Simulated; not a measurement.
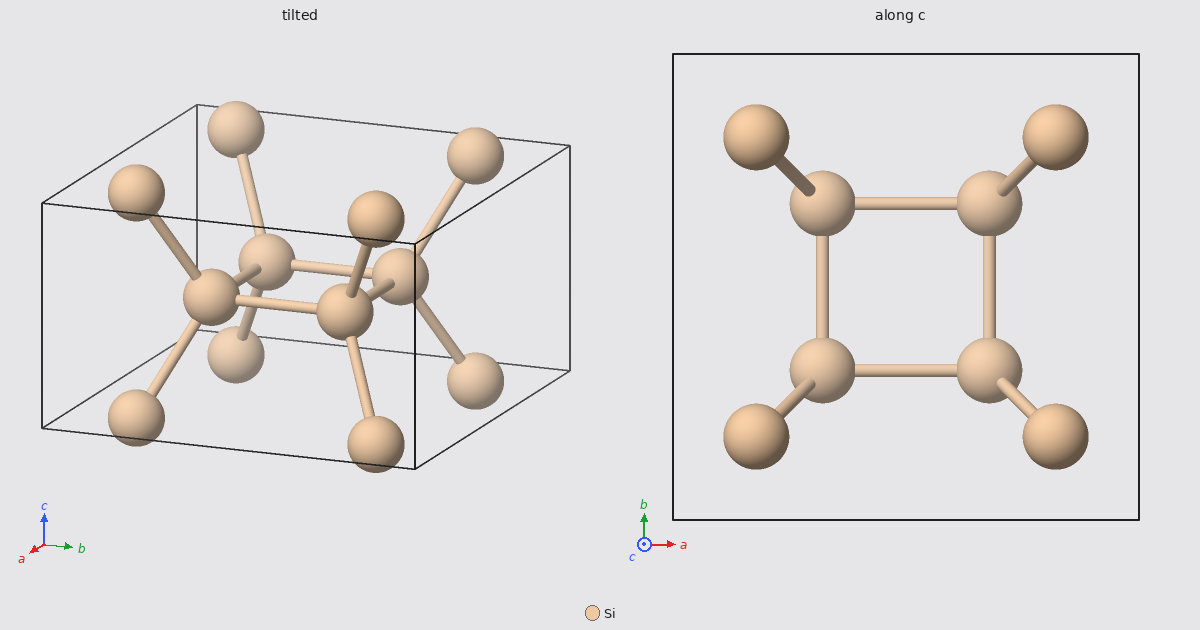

Structure drawing (ball-and-stick), viewed slightly off an axis and along the c axis. The parallelepiped is the conventional unit cell.

Si, space group I4/mmm (No. 139), a = 7.18 Å, b = 7.18 Å, c = 4.15 Å, α = 90.00°, β = 90.00°, γ = 90.00°.

The numbers come from DFT LDA, scalar-relativistic, plane waves, PAW, using an energy cutoff of 420 eV, k-points about 0.17 Å⁻¹ apart, Gaussian smearing of 0.03 eV, no spin polarisation.

**Is the electronic structure metallic or gapped?**

A semiconductor at this level, with a gap of 0.24 eV on the k-mesh (the true edges may lie between mesh points, so the gap can be somewhat smaller).

**Which way would the volume go on relaxing?**

The computed pressure is -12.8 GPa (stretched: it would shrink).

Origin of the cell: a structure listed in the Materials Project. The cell was then strained or its atoms displaced on purpose. It was run through an electronic-structure code as a DFT input.

At this level of theory the cell isn't at rest (stretched, at -13 GPa), so its distances can differ from those at equilibrium, the more so the softer the solid.

Cost: the LDA single point behind this (4 atoms in its input) took 8.2 s of wall time on one thread of Intel Xeon Platinum 8259CL (Skylake/Cascade Lake), with a peak memory of 0.42 GiB. The command was `dft run input.yaml --threads 1 --pin off --max-ram 2560MiB --backend cpu --events-out ev --progress --plain --runs-dir out`. The host was shared, and the program was a development build.
